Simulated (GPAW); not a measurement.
# P K edge of the forms of BP

Can the P K edge tell the forms of BP apart?

Each spectrum comes from a core-hole supercell calculation (GPAW, LDA, full core hole (charged cell), supercells with 5.5 to 5.6 Å between holes, Gaussian full width 0.9 eV up to 4 eV, rising linearly to 3.5 eV at 25 eV). Logs are left out.

### 1. The absorbers

| crystal | absorber's surroundings | own zero (eV) | rising edge (eV) | first and strongest maxima up to 24 eV above its own zero, eV (height) |
| --- | --- | --- | --- | --- |
| BP (P6_3mc) | 3 B at 1.96 Å and 1 B at 1.98 Å (tetrahedral, site symmetry 3m) | 2132.5 | 2133.2 | 2.0 eV (1.61), 3.6 eV (1.66), 7.0 eV (1.01) and 15.3 eV (1.26) |
| BP (F-43m) | 4 B at 1.97 Å (tetrahedral, site symmetry -43m) | 2132.2 | 2133.2 | 3.6 eV (1.99) and 15.5 eV (1.82) |

Volume per atom: 11.64 Å³ (P6_3mc) and 11.68 Å³ (F-43m).

The rising edge is the photon energy at which the scaled intensity first reaches 0.6 (total-energy differences plus the lowest empty eigenvalue of the charged cell, less 15.8 eV, the free-atom term for the hole's spin); it carries a common error. In the free atom LDA prices this hole about 8 eV below PBE, which is itself good to a few eV.

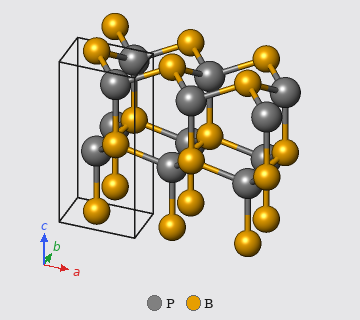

BP (P6_3mc) (phosphorus grey, boron orange). 3×2×1 cells are drawn. Some periodic images of atoms are drawn too.

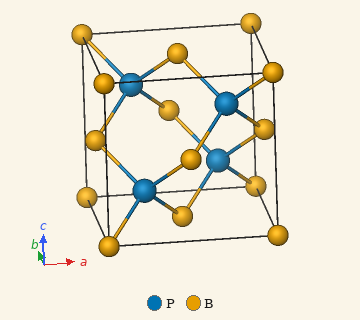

BP (F-43m) (phosphorus blue, boron orange). Bonds to atoms that aren't drawn are left out. Some periodic images of atoms are drawn too.

### 2. The spectra

Energy from 2132.2 eV, the lowest zero; each curve has a mean of 1 over its first 20 eV:

```tsv
E (eV)	BP P6_3mc	BP F-43m
-2.0	0.00	0.00
-0.5	0.00	0.01
1.0	0.76	0.61
2.5	1.59	1.58
4.0	1.62	1.80
5.5	1.00	1.05
7.0	1.00	1.03
8.5	0.89	0.85
10.0	0.83	0.61
11.5	0.77	0.59
13.0	0.88	0.78
14.5	1.12	1.39
16.0	1.24	1.71
17.5	0.94	0.75
19.0	0.62	0.48
20.5	0.54	0.47
22.0	0.51	0.46
23.5	0.48	0.47
25.0	0.47	0.48
```

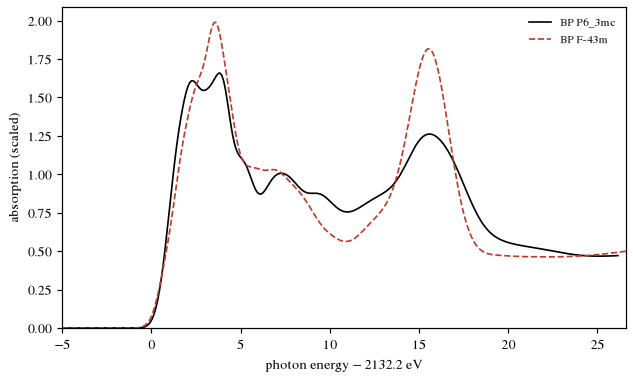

The P K edges.

### 3. Reading

After the best relative shift (up to 4 eV allowed) the shapes differ by 19 % r.m.s. (of the curve's own r.m.s. level). Between 0 and 20 eV on the axis shown, they part most near 15.6 eV, where BP (F-43m) is higher by 0.6. The rising edges coincide within 0.3 eV. The computed edges of the forms differ. How much of a difference is left by the finite cells wasn't tested for these crystals. A K edge sees empty p states on the absorber.

 Lifetime broadening is put in by hand, and intensities beyond about 20 eV depend on it. Meshes are coarse enough for small ripples in BP (P6_3mc) and BP (F-43m). All cells keep the holes under 6.5 Å apart, so shapes are probably not fully converged. The structures are entries of the Crystallography Open Database and the Materials Project (computed), used as given.

Wall times in the study that this comes from, which may hold more runs than are used here (GPAW, LDA, BP, cutoff 430 eV), on shared hosts:

| run | atoms | k-mesh | spectrum's k-mesh | empty bands | core hole | hardware | runs | wall time |
| --- | --- | --- | --- | --- | --- | --- | --- | --- |
| SCF | 2 | 9×9×9 | – | – | – | 4 MPI ranks of Arm Neoverse V1 | 1 | 3.2 s |
| SCF | 12 | 3×4×4 | – | – | – | 4 MPI ranks of Arm Neoverse V1 | 5 | 14 to 18 s each |
| core-level spectrum | 12 | 3×4×4 | 5×5×5 | 86 | FCH | 4 MPI ranks of Arm Neoverse V1 | 1 | 74 s |
| SCF | 4 | 9×9×5 | – | – | – | 4 MPI ranks of Intel Xeon Platinum 8488C (Sapphire Rapids) | 1 | 5.3 s |
| SCF | 12 | 4×4×4 | – | – | – | 4 MPI ranks of Intel Xeon Platinum 8488C (Sapphire Rapids) | 5 | 19 to 24 s each |
| core-level spectrum | 12 | 4×4×4 | 5×5×5 | 86 | FCH | 4 MPI ranks of Intel Xeon Platinum 8488C (Sapphire Rapids) | 1 | 80 s |

[Logs are printed without paths, hosts, clocks, repeated set-up lines and the standing remarks that a program may print on its own settings, such as how far it seeks lower states.]

[Hosts, paths, dates, database ids (printed as entryN), source tags and the programs' standing remarks are cut or masked in the printed files.]
